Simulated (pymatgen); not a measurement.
# Ti₄CN₃ seen with X-rays and with neutrons

Ti₄CN₃ (space group R3̄m, No. 166), a = 3.013 Å and c = 29.569 Å (computed by DFT). The two patterns below are simulations from the same structure, for X-rays of 1.2398 Å and neutrons of 2.52 Å (without magnetic scattering). The axis Q = 4π sin θ/λ doesn’t depend on the wavelength, so lines of the same planes stand at the same place.

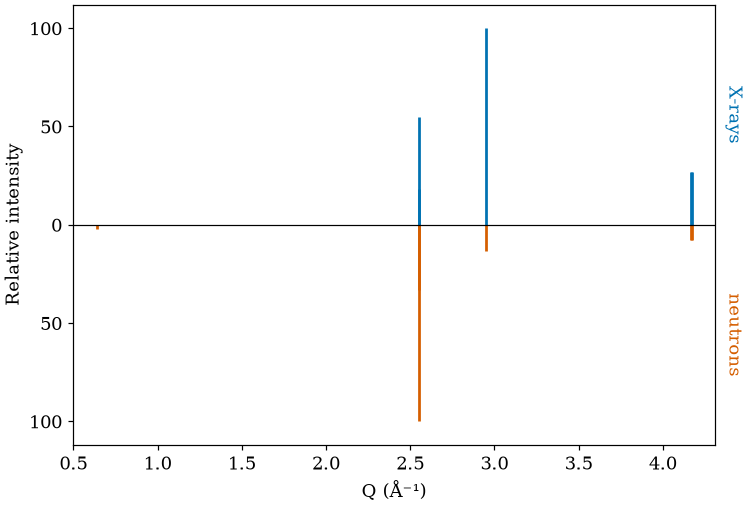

In the range that both cover, (018) (d = 2.132 Å) is the strongest line with X-rays and (104) (d = 2.461 Å) with neutrons. (104) goes from 55 % with X-rays to 100 % with neutrons. (018) goes from 100 % with X-rays to 14 % with neutrons. X-rays scatter from electrons, so Ti with 22 of them outweighs C with 6, and the atoms' scattering falls off towards high Q. Neutrons scatter from nuclei, without such a fall-off, and with scattering lengths that have nothing to do with the number of electrons: −3.4 fm for Ti, 9.4 fm for N and 6.6 fm for C. The negative sign of Ti means a phase opposite to that of the other nuclei. The X-ray pattern was computed with B factors of 0.6 to 1.1 Å², the neutron pattern with B factors of 1.2 to 1.8 Å². Both patterns are scaled to their strongest line in the range shown; lines under about 1 % are missing. Whether Ti₄CN₃ takes this structure at room conditions isn't tested here.

Measured cost of the runs behind these results (pymatgen, Ti4CN3), all on 1 thread of AMD EPYC 7R43 (Zen 3), shared host:

| run | wall time |
| --- | --- |
| X-ray powder pattern | 2.2 s |
| neutron powder pattern | 2.9 s |
